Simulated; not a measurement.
# Sr2B3: from a guess to a relaxed structure, part 2 of 3

Where does this trial cell of Sr2B3 go when cell and atoms are let free?

DFT PBE, scalar-relativistic, plane waves, PAW. Earlier steps stand in the parts before.

## Step 3: Rough relaxation on the coarse mesh

The input, input.yaml:

```yaml
crystal:
  lattice:
    - [4.38303185, 0.0, 0.0]
    - [0.0, 4.38303185, 0.0]
    - [0.0, 0.0, 4.38303185]
  atoms:
    - { symbol: Sr, position: [0.5, 0.5, 0.5] }
    - { symbol: Sr, position: [0.0, 0.0, 0.0] }
    - { symbol: B, position: [0.5, 0.0, 0.0] }
    - { symbol: B, position: [0.0, 0.5, 0.0] }
    - { symbol: B, position: [0.0, 0.0, 0.5] }
basis:
  ecutwfc: 420
kpoints:
  mp_grid: { grid: [4, 4, 4] }
hamiltonian:
  xc: pbe
scf:
  occupations: { method: gaussian, width: 0.1 }
  lower_state_search: "off"
output:
  forces: true
  stress: true
  eigenvalues: true
relax:
  adjacent_minimum: "off"
  f_tol: 0.04
  max_steps: 70
  cell: { stress_tol: 0.4 }
```

The run is started by

```console
$ dft run input.yaml --threads 1 --pin off --max-ram 2560MiB --backend cpu --events-out ev --progress --plain --runs-dir out
```

Log:

```text
Warning: RAYON_NUM_THREADS=1 ignored (pool sized by the plan → 1); use --threads N
Engine: dft, x86_64-unknown-linux-gnu
Pseudopotentials: kind: paw
Pseudopotential: Sr, paw, valence charge 10, recommended cutoff 420 eV (normal), Sr.paw
Pseudopotential: B, paw, valence charge 3, recommended cutoff 420 eV (normal), B.paw
Functional definition: PBE
  parameter kappa = 0.804
  parameter beta = 0.06672455060314922
  exchange = pbe_x(kappa = kappa, mu = beta*pi^2/3)
  correlation = pbe_c(beta = beta)
Crystal: 5 atoms, lattice volume = 84.202 Å³
Basis set: ecut = 420 eV, 1647 PW (Γ), exchange–correlation on 60×60×60 points (8 copies of the dense FFT grid, shifted against one another)
Bands: 20, of which v1, the nominal top of the filled ones, is band 15 counted from 1 (14 counted from 0)
Symmetry: 48 space group operations
Space group: Pm-3m (ITA 221), of the structure as read, at distance tolerance 4.4e-5 Å
k-points: 10 of 64
Non-local potential: Sr, projectors of the file, l = 0: 3, l = 1: 2, l = 2: 2
Non-local potential: B, projectors of the file, l = 0: 2, l = 1: 2, l = 2: 1
PAW form: soft (Blöchl's): semilocal exchange-correlation on the pseudo side does not see the compensation charge
PAW one-centre angular grid: Sr, 110 points (default); XC on 64 Gauss nodes
PAW one-centre angular grid: B, 110 points (default); XC on 64 Gauss nodes
Initial density: superposition of atomic densities (neutral atoms: chi_scale 0, normalization atom), corrected by the library's trained network
Initial wavefunctions: pseudopotential atomic-orbital guess
Functional: x = pbe(κ = 0.804, μ = 0.2195149727645171), c = pbe(β = 0.06672455060314922)
SCF iter   1: F=—  HF=-7544.567900 eV  |F-HF|=—  |Δ(HF+E_count)|=         —  Δρ=1.28e-2  dr2=2.10e-1  ethr=1.77e-3  ⟨swp⟩=8.0  Hψ=1297  notcnv=0
preconditioner: auto → Kerker (q_TF=auto, 2.284 Å⁻¹)  [metal: Δε(μ)=0.084 eV  Ē_g=11.510 eV  σ=0.100 eV  W_gap=0.40  n_scr=18 (ndim 8)  ℏωp=20.2 eV  f_vac=0.000  D(μ)=5.16/eV (n_scr^D=56)]
SCF iter   2: F=—  HF=-7544.514081 eV  |F-HF|=—  |Δ(HF+E_count)|=   5.38e-2  Δρ=7.32e-3  dr2=7.19e-2  ethr=7.26e-4  ⟨swp⟩=2.0  Hψ=323  notcnv=0  defer=4
SCF iter   3: F=—  HF=-7544.485927 eV  |F-HF|=—  |Δ(HF+E_count)|=   2.82e-2  Δρ=1.13e-3  dr2=1.14e-3  ethr=2.48e-4  ⟨swp⟩=2.1  Hψ=315  notcnv=0  defer=4
SCF iter   4: F=—  HF=-7544.485831 eV  |F-HF|=—  |Δ(HF+E_count)|=   9.53e-5  Δρ=2.72e-4  dr2=6.92e-5  ethr=3.95e-6  ⟨swp⟩=2.8  Hψ=338  notcnv=0  defer=4
SCF iter   5: F=—  HF=-7544.485795 eV  |F-HF|=—  |Δ(HF+E_count)|=   3.65e-5  Δρ=6.15e-5  dr2=4.11e-6  ethr=2.39e-7  ⟨swp⟩=2.8  Hψ=333  notcnv=0  defer=4
SCF iter   6: F=—  HF=-7544.485795 eV  |F-HF|=—  |Δ(HF+E_count)|=   1.26e-7  Δρ=1.24e-5  dr2=1.24e-7  ethr=1.42e-8  ⟨swp⟩=2.3  Hψ=322  notcnv=0  defer=4
SCF iter   7: F=-7544.485795 eV  HF=-7544.485795 eV  |F-HF|=6.76e-9  |Δ(HF+E_count)|=   7.52e-8  Δρ=3.16e-6  dr2=8.63e-9  ethr=3.45e-10  ⟨swp⟩=8.7  Hψ=1094  notcnv=0
SCF 1 converged in 7 iterations: F = -7544.485795 eV  dr2 = 8.63e-9
relax step   1: F+E_penalty+E_count = -7544.48579505 eV  Δ(F+E_penalty+E_count) = +0.000e0 eV  max|allowed force component| = 2.722e-30 eV/Å  Δτ_max = 0.0000 Å  P = +17.524 GPa  Ω = 84.202 Å³  (7 SCF iters, dr2 threshold 1.00e-7 eV, accepted)
Crystal: 5 atoms, lattice volume = 97.127 Å³
Basis set: ecut = 420 eV, 1935 PW (Γ), exchange–correlation on 60×60×60 points (8 copies of the dense FFT grid, shifted against one another)
Initial density: handed on by an earlier stage of this run
Initial wavefunctions: those handed on with the density
iter 1 solved again at ethr=3.72e-4 eV; its pass at ethr=3.10e-3 eV (dr2=1.08e-1 eV) is discarded
SCF iter   1: F=—  HF=-7545.511995 eV  |F-HF|=—  |Δ(HF+E_count)|=         —  Δρ=9.63e-3  dr2=1.09e-1  ethr=3.72e-4  ⟨swp⟩=1.1  Hψ=1287  notcnv=0
preconditioner: auto → Resta (q_TF=auto, 2.230 Å⁻¹)  ε∞=3.9  [insulator: Δε(μ)=0.193 eV  Ē_g=11.109 eV  σ=0.100 eV  W_gap=0.82  n_scr=18 (ndim 8)  ℏωp=18.8 eV  f_vac=0.000  D(μ)=3.04/eV (n_scr^D=26)  ε∞_Penn≈3.9]
SCF iter   2: F=—  HF=-7545.483241 eV  |F-HF|=—  |Δ(HF+E_count)|=   2.88e-2  Δρ=4.42e-3  dr2=2.33e-2  ethr=3.72e-4  ⟨swp⟩=1.9  Hψ=250  notcnv=0
SCF iter   3: F=—  HF=-7545.476474 eV  |F-HF|=—  |Δ(HF+E_count)|=   6.77e-3  Δρ=5.67e-4  dr2=3.43e-4  ethr=8.02e-5  ⟨swp⟩=2.0  Hψ=295  notcnv=0
SCF iter   4: F=—  HF=-7545.476635 eV  |F-HF|=—  |Δ(HF+E_count)|=   1.61e-4  Δρ=1.43e-4  dr2=2.03e-5  ethr=1.18e-6  ⟨swp⟩=2.0  Hψ=310  notcnv=0
SCF iter   5: F=—  HF=-7545.476633 eV  |F-HF|=—  |Δ(HF+E_count)|=   2.13e-6  Δρ=4.79e-5  dr2=2.11e-6  ethr=7.01e-8  ⟨swp⟩=2.0  Hψ=337  notcnv=0
SCF iter   6: F=-7545.476634 eV  HF=-7545.476634 eV  |F-HF|=2.14e-8  |Δ(HF+E_count)|=   1.62e-6  Δρ=6.99e-6  dr2=6.13e-8  ethr=1.72e-9  ⟨swp⟩=7.9  Hψ=1087  notcnv=0
SCF 2 converged in 6 iterations: F = -7545.476634 eV  dr2 = 6.13e-8
relax step   2: F+E_penalty+E_count = -7545.47663435 eV  Δ(F+E_penalty+E_count) = -9.908e-1 eV  max|allowed force component| = 4.266e-30 eV/Å  Δτ_max = 0.0000 Å  P = +7.889 GPa  Ω = 97.127 Å³  energy of the carried Pulay correction = -4.527e-3 eV  (6 SCF iters, dr2 threshold 5.00e-7 eV, accepted)
Crystal: 5 atoms, lattice volume = 111.026 Å³
Basis set: ecut = 420 eV, 2109 PW (Γ), exchange–correlation on 60×60×60 points (8 copies of the dense FFT grid, shifted against one another)
iter 1 solved again at ethr=2.90e-4 eV; its pass at ethr=3.10e-3 eV (dr2=8.41e-2 eV) is discarded
SCF iter   1: F=—  HF=-7545.904087 eV  |F-HF|=—  |Δ(HF+E_count)|=         —  Δρ=7.72e-3  dr2=8.53e-2  ethr=2.90e-4  ⟨swp⟩=1.0  Hψ=1248  notcnv=0
preconditioner: auto → Kerker (q_TF=auto, 2.181 Å⁻¹)  [metal: Δε(μ)=0.002 eV  Ē_g=10.864 eV  σ=0.100 eV  W_gap=0.01  n_scr=18 (ndim 8)  ℏωp=17.6 eV  f_vac=0.000  D(μ)=7.58/eV (n_scr^D=80)]
SCF iter   2: F=—  HF=-7545.888103 eV  |F-HF|=—  |Δ(HF+E_count)|=   1.60e-2  Δρ=3.94e-3  dr2=2.51e-2  ethr=2.90e-4  ⟨swp⟩=1.0  Hψ=200  notcnv=0
SCF iter   3: F=—  HF=-7545.882495 eV  |F-HF|=—  |Δ(HF+E_count)|=   5.61e-3  Δρ=5.92e-4  dr2=7.45e-4  ethr=8.66e-5  ⟨swp⟩=2.8  Hψ=326  notcnv=0
SCF iter   4: F=—  HF=-7545.882560 eV  |F-HF|=—  |Δ(HF+E_count)|=   6.49e-5  Δρ=1.84e-4  dr2=4.09e-5  ethr=2.57e-6  ⟨swp⟩=2.2  Hψ=260  notcnv=0
SCF iter   5: F=—  HF=-7545.882720 eV  |F-HF|=—  |Δ(HF+E_count)|=   1.60e-4  Δρ=7.06e-5  dr2=6.90e-6  ethr=1.41e-7  ⟨swp⟩=1.8  Hψ=249  notcnv=0
SCF iter   6: F=-7545.882722 eV  HF=-7545.882722 eV  |F-HF|=8.59e-8  |Δ(HF+E_count)|=   1.66e-6  Δρ=1.44e-5  dr2=2.81e-7  ethr=1.72e-9  ⟨swp⟩=5.9  Hψ=1178  notcnv=0
SCF 3 converged in 6 iterations: F = -7545.882722 eV  dr2 = 2.81e-7
relax step   3: F+E_penalty+E_count = -7545.88272161 eV  Δ(F+E_penalty+E_count) = -4.061e-1 eV  max|allowed force component| = 4.429e-31 eV/Å  Δτ_max = 0.0000 Å  P = +2.183 GPa  Ω = 111.026 Å³  energy of the carried Pulay correction = -8.733e-3 eV  (6 SCF iters, dr2 threshold 5.00e-7 eV, accepted)
Crystal: 5 atoms, lattice volume = 118.740 Å³
Basis set: ecut = 420 eV, 2325 PW (Γ), exchange–correlation on 60×60×60 points (8 copies of the dense FFT grid, shifted against one another)
iter 1 solved again at ethr=8.11e-5 eV; its pass at ethr=3.10e-3 eV (dr2=2.35e-2 eV) is discarded
SCF iter   1: F=—  HF=-7545.941584 eV  |F-HF|=—  |Δ(HF+E_count)|=         —  Δρ=3.66e-3  dr2=2.37e-2  ethr=8.11e-5  ⟨swp⟩=1.0  Hψ=1214  notcnv=0
preconditioner: auto → Kerker (q_TF=auto, 2.157 Å⁻¹)  [metal: Δε(μ)=0.028 eV  Ē_g=4.118 eV  σ=0.100 eV  W_gap=0.16  n_scr=18 (ndim 8)  ℏωp=12.3 eV  f_vac=0.000  D(μ)=9.35/eV (n_scr^D=92)]
SCF iter   2: F=—  HF=-7545.937646 eV  |F-HF|=—  |Δ(HF+E_count)|=   3.94e-3  Δρ=1.81e-3  dr2=6.85e-3  ethr=8.11e-5  ⟨swp⟩=1.0  Hψ=200  notcnv=0
SCF iter   3: F=—  HF=-7545.936331 eV  |F-HF|=—  |Δ(HF+E_count)|=   1.31e-3  Δρ=3.62e-4  dr2=2.31e-4  ethr=2.36e-5  ⟨swp⟩=2.4  Hψ=288  notcnv=0
SCF iter   4: F=—  HF=-7545.936441 eV  |F-HF|=—  |Δ(HF+E_count)|=   1.10e-4  Δρ=8.83e-5  dr2=1.00e-5  ethr=7.96e-7  ⟨swp⟩=2.1  Hψ=258  notcnv=0
SCF iter   5: F=—  HF=-7545.936446 eV  |F-HF|=—  |Δ(HF+E_count)|=   5.11e-6  Δρ=2.54e-5  dr2=1.20e-6  ethr=3.46e-8  ⟨swp⟩=2.0  Hψ=227  notcnv=0
SCF iter   6: F=-7545.936447 eV  HF=-7545.936447 eV  |F-HF|=3.06e-8  |Δ(HF+E_count)|=   6.23e-7  Δρ=7.26e-6  dr2=6.49e-8  ethr=1.72e-9  ⟨swp⟩=6.8  Hψ=1027  notcnv=0
SCF 4 converged in 6 iterations: F = -7545.936447 eV  dr2 = 6.49e-8
relax step   4: F+E_penalty+E_count = -7545.93644671 eV  Δ(F+E_penalty+E_count) = -5.373e-2 eV  max|allowed force component| = 1.316e-29 eV/Å  Δτ_max = 0.0000 Å  P = +0.244 GPa  Ω = 118.740 Å³  energy of the carried Pulay correction = -1.082e-2 eV  (6 SCF iters, dr2 threshold 5.00e-7 eV, accepted)
Basis set: ecut = 420 eV, 2325 PW (Γ), exchange–correlation on 72×72×72 points (8 copies of the dense FFT grid, shifted against one another)
Initial wavefunctions: pseudopotential atomic-orbital guess (no wavefunctions were taken with the density)
iter 1 solved again at ethr=5.19e-7 eV; its pass at ethr=3.10e-3 eV (dr2=1.51e-4 eV) is discarded
SCF iter   1: F=—  HF=-7545.971414 eV  |F-HF|=—  |Δ(HF+E_count)|=         —  Δρ=4.28e-4  dr2=4.73e-5  ethr=5.19e-7  ⟨swp⟩=3.1  Hψ=1853  notcnv=0
preconditioner: auto → Kerker (q_TF=auto, 2.157 Å⁻¹)  [metal: Δε(μ)=0.051 eV  Ē_g=4.109 eV  σ=0.100 eV  W_gap=0.28  n_scr=18 (ndim 8)  ℏωp=12.3 eV  f_vac=0.000  D(μ)=9.42/eV (n_scr^D=92)]
SCF iter   2: F=—  HF=-7545.971711 eV  |F-HF|=—  |Δ(HF+E_count)|=   2.98e-4  Δρ=2.29e-4  dr2=1.02e-5  ethr=1.63e-7  ⟨swp⟩=2.0  Hψ=270  notcnv=0
SCF iter   3: F=—  HF=-7545.971830 eV  |F-HF|=—  |Δ(HF+E_count)|=   1.18e-4  Δρ=2.69e-5  dr2=1.98e-7  ethr=3.52e-8  ⟨swp⟩=2.2  Hψ=286  notcnv=0
SCF iter   4: F=—  HF=-7545.971833 eV  |F-HF|=—  |Δ(HF+E_count)|=   3.23e-6  Δρ=2.04e-6  dr2=6.21e-9  ethr=6.83e-10  ⟨swp⟩=2.0  Hψ=275  notcnv=0
iter 5 did not close the SCF: its close was put off for the readings that it lacked (scf_convergence_deferred on its scf_iter line)
SCF iter   5: F=-7545.971833 eV  HF=-7545.971833 eV  |F-HF|=1.69e-10  |Δ(HF+E_count)|=   1.35e-9  Δρ=4.25e-7  dr2=3.89e-10  ethr=2.14e-11  ⟨swp⟩=2.3  Hψ=333  notcnv=0
SCF iter   6: F=-7545.971833 eV  HF=-7545.971833 eV  |F-HF|=1.46e-11  |Δ(HF+E_count)|=  2.36e-11  Δρ=1.26e-7  dr2=4.31e-11  ethr=1.34e-12  ⟨swp⟩=3.7  Hψ=854  notcnv=0
SCF 5 converged in 6 iterations: F = -7545.971833 eV  dr2 = 4.31e-11
relax step   5: F+E_penalty+E_count = -7545.97183283 eV  Δ(F+E_penalty+E_count) = -3.539e-2 eV  max|allowed force component| = 6.699e-30 eV/Å  Δτ_max = 0.0000 Å  P = +0.507 GPa  Ω = 118.740 Å³  stress off target by 5.07e-1 GPa  SCF on the basis re-selected at this cell (its energy is not comparable with the rows above)  (6 SCF iters)
basis re-selected at this cell: Δ(F+E_penalty+E_count) = -3.539e-2 eV, ΔP = +0.263 GPa vs the last step (what re-selecting the basis moved, of the pressure what is left beyond the Pulay correction that the steps carried, after the strain that the cell walked since its last selection, with what the two solves' SCF thresholds leave and, on support functions, any second-order correction that the steps lacked; it is no measure of the basis error at this ecutwfc). The dense FFT grid was sized anew with the basis: this SCF ran on 36×36×36 points, the steps before it on 30×30×30, so part of this shift can come from that change (see relax.cell in the input reference). This SCF's stress stands 5.07e-1 GPa from its target on what of the cell is left free (relax.cell.stress_tol is 4.00e-1 GPa) and its largest allowed force component is 6.70e-30 eV/Å (relax.f_tol is 4.00e-2 eV/Å): not within both, so this SCF does not close the relaxation
Crystal: 5 atoms, lattice volume = 121.191 Å³
Basis set: ecut = 420 eV, 2373 PW (Γ), exchange–correlation on 72×72×72 points (8 copies of the dense FFT grid, shifted against one another)
iter 1 solved again at ethr=7.08e-6 eV; its pass at ethr=3.10e-3 eV (dr2=2.05e-3 eV) is discarded
SCF iter   1: F=—  HF=-7545.975785 eV  |F-HF|=—  |Δ(HF+E_count)|=         —  Δρ=1.03e-3  dr2=2.07e-3  ethr=7.08e-6  ⟨swp⟩=2.0  Hψ=1220  notcnv=0
preconditioner: auto → Kerker (q_TF=auto, 2.150 Å⁻¹)  [metal: Δε(μ)=0.027 eV  Ē_g=4.074 eV  σ=0.100 eV  W_gap=0.15  n_scr=18 (ndim 8)  ℏωp=12.2 eV  f_vac=0.000  D(μ)=10.27/eV (n_scr^D=122)]
SCF iter   2: F=—  HF=-7545.975454 eV  |F-HF|=—  |Δ(HF+E_count)|=   3.31e-4  Δρ=5.24e-4  dr2=6.35e-4  ethr=7.08e-6  ⟨swp⟩=1.0  Hψ=200  notcnv=0
SCF iter   3: F=—  HF=-7545.975338 eV  |F-HF|=—  |Δ(HF+E_count)|=   1.17e-4  Δρ=1.19e-4  dr2=2.06e-5  ethr=2.19e-6  ⟨swp⟩=2.3  Hψ=254  notcnv=0
SCF iter   4: F=—  HF=-7545.975346 eV  |F-HF|=—  |Δ(HF+E_count)|=   8.50e-6  Δρ=2.16e-5  dr2=8.79e-7  ethr=7.09e-8  ⟨swp⟩=2.4  Hψ=295  notcnv=0
iter 5 did not close the SCF: its close was put off for the readings that it lacked (scf_convergence_deferred on its scf_iter line)
SCF iter   5: F=-7545.975347 eV  HF=-7545.975347 eV  |F-HF|=2.96e-8  |Δ(HF+E_count)|=   5.37e-7  Δρ=6.85e-6  dr2=7.60e-8  ethr=3.03e-9  ⟨swp⟩=2.3  Hψ=274  notcnv=0
SCF iter   6: F=-7545.975347 eV  HF=-7545.975347 eV  |F-HF|=1.55e-9  |Δ(HF+E_count)|=   4.44e-8  Δρ=1.89e-6  dr2=3.80e-9  ethr=2.62e-10  ⟨swp⟩=2.8  Hψ=781  notcnv=0
SCF 6 converged in 6 iterations: F = -7545.975347 eV  dr2 = 3.80e-9
relax step   6: F+E_penalty+E_count = -7545.97534704 eV  Δ(F+E_penalty+E_count) = -3.514e-3 eV  max|allowed force component| = 2.100e-30 eV/Å  Δτ_max = 0.0000 Å  P = +0.043 GPa  Ω = 121.191 Å³  energy of the carried Pulay correction = -6.229e-4 eV  (6 SCF iters, dr2 threshold 5.00e-7 eV, accepted)
iter 1 solved again at ethr=5.05e-7 eV; its pass at ethr=3.10e-3 eV (dr2=1.46e-4 eV) is discarded
SCF iter   1: F=—  HF=-7545.975951 eV  |F-HF|=—  |Δ(HF+E_count)|=         —  Δρ=1.72e-5  dr2=5.79e-8  ethr=5.05e-7  ⟨swp⟩=3.2  Hψ=1859  notcnv=0
eigensolver tolerance schedule: the retry pair's looser diagonalisation over-reported the residual by 2528.03 of it (diagonalisation noise at 0.70 of the residual, at the tolerance the schedule requests for it); recorded, not acted on — ethr = c·dr2/N_el stays at c = 1.0e-1
preconditioner: auto → Kerker (q_TF=auto, 2.150 Å⁻¹)  [metal: Δε(μ)=0.040 eV  Ē_g=4.072 eV  σ=0.100 eV  W_gap=0.22  n_scr=18 (ndim 8)  ℏωp=12.2 eV  f_vac=0.000  D(μ)=10.32/eV (n_scr^D=122)]
SCF iter   2: F=—  HF=-7545.975951 eV  |F-HF|=—  |Δ(HF+E_count)|=   6.06e-7  Δρ=9.29e-6  dr2=1.35e-8  ethr=2.00e-10  ⟨swp⟩=3.8  Hψ=490  notcnv=0
iter 3 did not close the SCF: its close was put off for the readings that it lacked (scf_convergence_deferred on its scf_iter line)
SCF iter   3: F=-7545.975951 eV  HF=-7545.975951 eV  |F-HF|=1.86e-8  |Δ(HF+E_count)|=   2.22e-7  Δρ=2.70e-6  dr2=1.50e-9  ethr=4.64e-11  ⟨swp⟩=2.4  Hψ=313  notcnv=0
iter 4 did not close the SCF: its close was put off for the readings that it lacked (scf_convergence_deferred on its scf_iter line)
SCF iter   4: F=-7545.975951 eV  HF=-7545.975951 eV  |F-HF|=1.00e-11  |Δ(HF+E_count)|=   1.93e-8  Δρ=2.30e-7  dr2=9.53e-11  ethr=5.16e-12  ⟨swp⟩=2.7  Hψ=326  notcnv=0
iter 5 did not close the SCF: its close was put off for the readings that it lacked (scf_convergence_deferred on its scf_iter line)
SCF iter   5: F=-7545.975951 eV  HF=-7545.975951 eV  |F-HF|=3.64e-12  |Δ(HF+E_count)|=  3.64e-11  Δρ=6.01e-8  dr2=6.05e-12  ethr=1.00e-12  ⟨swp⟩=1.9  Hψ=231  notcnv=0
SCF iter   6: F=-7545.975951 eV  HF=-7545.975951 eV  |F-HF|=9.09e-13  |Δ(HF+E_count)|=  2.73e-12  Δρ=1.28e-8  dr2=2.05e-13  ethr=1.00e-12  ⟨swp⟩=2.7  Hψ=599  notcnv=0
SCF 7 converged in 6 iterations: F = -7545.975951 eV  dr2 = 2.05e-13
relax step   7: F+E_penalty+E_count = -7545.97595079 eV  Δ(F+E_penalty+E_count) = -6.038e-4 eV  max|allowed force component| = 2.113e-30 eV/Å  Δτ_max = 0.0000 Å  P = +0.043 GPa  Ω = 121.191 Å³  stress off target by 4.30e-2 GPa  SCF on the basis re-selected at this cell (its energy is not comparable with the rows above)  (6 SCF iters)
basis re-selected at this cell: Δ(F+E_penalty+E_count) = -6.038e-4 eV, ΔP = +0.000 GPa vs the last step (what re-selecting the basis moved, of the pressure what is left beyond the Pulay correction that the steps carried, after the strain that the cell walked since its last selection, with what the two solves' SCF thresholds leave and, on support functions, any second-order correction that the steps lacked; it is no measure of the basis error at this ecutwfc). This SCF's stress stands 4.30e-2 GPa from its target on what of the cell is left free (relax.cell.stress_tol is 4.00e-1 GPa) and its largest allowed force component is 2.11e-30 eV/Å (relax.f_tol is 4.00e-2 eV/Å): within both
SCF converged after 6 iterations
Free energy (F): -7545.975951 eV
Harris-Foulkes:  -7545.975951 eV  (|F-HF|=9.09e-13)
Internal energy: -7545.924349 eV  (E = F + TS)
E sigma→0 (E₀):  -7545.950150 eV
Entropy (-TS):   -0.051602 eV (-10.320 meV/atom)
Fermi energy:    5.086439 eV
--- Per-component energies (eV) ---
  E_band       = -224.381021
  E_kinetic    = 603.222632
  E_local      = -1532.210630  (includes V_loc(G=0)·N_el)
  E_nonlocal   = 449.034014
  E_hartree    = 383.466227
  E_xc         = -431.241853
  E_vxc        = -423.046540  (∫ρ·V_xc dr)
  E_paw        = -5624.357657  (= ΣΔE_a)
  E_vpaw       = -88.312945  (= ΣTr[D̂ρ^β])
  E_aug_tail   = -0.000006  (compensation charges beyond the density's cutoff)
  E_ewald      = -1393.837076
  E_smearing   = -0.051602  (= −TS)
  E_closure    = -0.000000  (closes the sum)
  Σ components = -7545.975951   (vs F -7545.975951, Δ=0.00e0)
--- Forces (eV/Å), atoms counted from 1 ---
  atom   1  Sr     0.00000000     0.00000000    -0.00000000
  atom   2  Sr     0.00000000     0.00000000     0.00000000
  atom   3  B     -0.00000000    -0.00000000    -0.00000000
  atom   4  B     -0.00000000     0.00000000     0.00000000
  atom   5  B      0.00000000     0.00000000    -0.00000000
  max |Σ_I F_I| component: 2.58e-30 eV/Å
--- Stress (GPa, compression-positive) ---
        0.043009      -0.000000      -0.000000
       -0.000000       0.043009       0.000000
       -0.000000       0.000000       0.043009
  P = ⅓ Tr σ = 0.0430 GPa (0.430 kbar)
--- Band table (eV; the first three rows and the last of 10) ---
  k-point 0: bands = ["-30.3549", "-28.2602", "-12.3049", "-12.3049", "-12.3049", "-10.6680", "-10.6680", "-10.6680", "-1.7396", "0.1530", "0.1530", "5.0926", "5.0926", "5.0926", "6.5664", "6.5664", "6.5664", "8.1238", "8.1238", "8.1238"]
  k-point 1: bands = ["-30.3546", "-28.2600", "-12.3165", "-12.3025", "-12.3025", "-10.7059", "-10.6665", "-10.6665", "-1.3942", "0.2225", "0.2713", "4.6480", "5.0526", "5.0526", "5.7622", "5.8243", "5.8243", "6.7137", "7.9375", "7.9375"]
  k-point 2: bands = ["-30.3543", "-28.2598", "-12.3281", "-12.3001", "-12.3001", "-10.7430", "-10.6649", "-10.6649", "-0.9612", "0.2971", "0.3245", "4.7160", "5.1606", "5.1606", "5.1636", "5.2076", "5.2076", "5.2435", "7.8711", "7.8711"]
  k-point 9: bands = ["-30.3533", "-28.2588", "-12.3212", "-12.3212", "-12.3212", "-10.7268", "-10.7268", "-10.7268", "0.7922", "0.7922", "0.7922", "3.4006", "3.4006", "3.4006", "3.9289", "5.0522", "5.0522", "8.0096", "8.0096", "8.0096"]
--- Relaxed structure (5 steps of the walk, 5 accepted, 2 SCFs on fresh bases) ---
  F+E_penalty+E_count = -7545.97595079 eV   max|allowed force component| = 2.113e-30 eV/Å   (the final SCF, on the basis selected at the relaxed cell)
  cell:  # Å, volume = 121.1906 Å³
    - [4.9486827672600695, -1.0111132208032988e-33, -2.8246972517679455e-33]
    - [-2.0382758578098244e-33, 4.9486827672600695, 2.5679065925163143e-34]
    - [-7.703719777548942e-34, -2.5679065925163143e-34, 4.9486827672600695]
  atoms:
    - { symbol: Sr, position: [0.5, 0.5, 0.5] }
    - { symbol: Sr, position: [-6.041830778682808e-36, -4.119430076407728e-37, 2.830764315088421e-48] }
    - { symbol: B, position: [0.5, -4.1194300760893065e-37, -2.993496475303259e-48] }
    - { symbol: B, position: [1.281600468192746e-36, 0.5, -2.1649394151746785e-48] }
    - { symbol: B, position: [1.0527432417154388e-36, -8.696574605711197e-37, 0.5] }
```

It took 17 s on 1 thread of Intel Xeon Platinum 8259CL at 2.50GHz (Skylake/Cascade Lake), shared host; peak memory 0.41 GiB.

Step by step:

```csv
step,energy from step 1 (eV/cell),largest force component (eV/Å),pressure (GPa),volume (Å³)
1,0.0000,0.0000,17.52,84.20
2,-0.9908,0.0000,7.89,97.13
3,-1.3969,0.0000,2.18,111.03
4,-1.4507,0.0000,0.24,118.74
5,-1.4860,0.0000,0.51,118.74
6,-1.4896,0.0000,0.04,121.19
7,-1.4902,0.0000,0.04,121.19
```

Step 1 is the start. Steps 5, 7 each repeat the geometry before them on a plane-wave basis chosen anew, so the energy can jump there without any move.

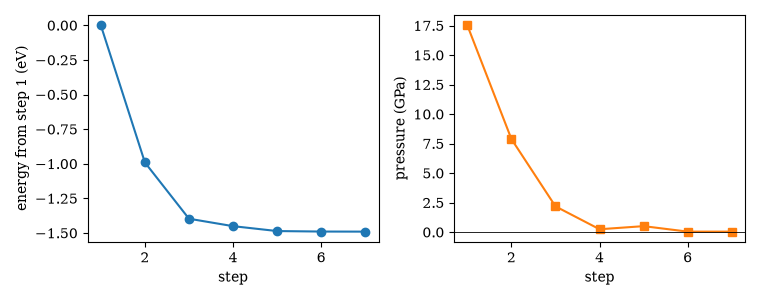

Energy and pressure along the relaxation.

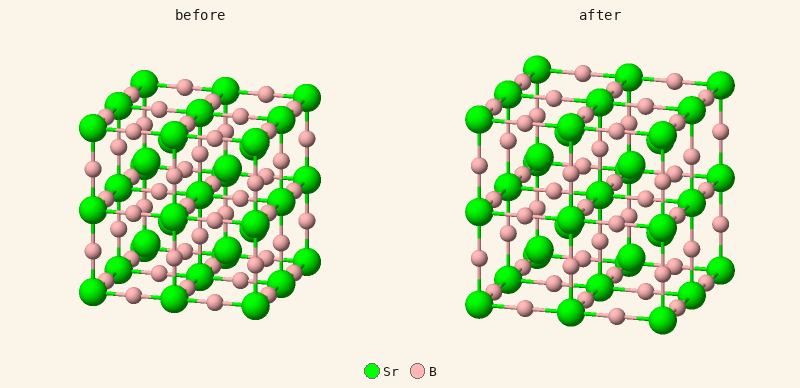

The structure before (left) and after (right) the relaxation, drawn at the same scale.

|  | before | after | change |
| --- | --- | --- | --- |
| a (Å) | 4.383 | 4.949 | +12.9 % |
| b (Å) | 4.383 | 4.949 | +12.9 % |
| c (Å) | 4.383 | 4.949 | +12.9 % |
| volume (Å³/atom) | 16.84 | 24.24 | +43.9 % |
| shortest distance (Å) | 2.192 | 2.474 | +12.9 % |
| space group (0.01 Å) | Pm-3m | Pm-3m | same |

The run keeps the 48 symmetry operations of the start, so it could not have lowered the symmetry.

[end of part 2 of 3]
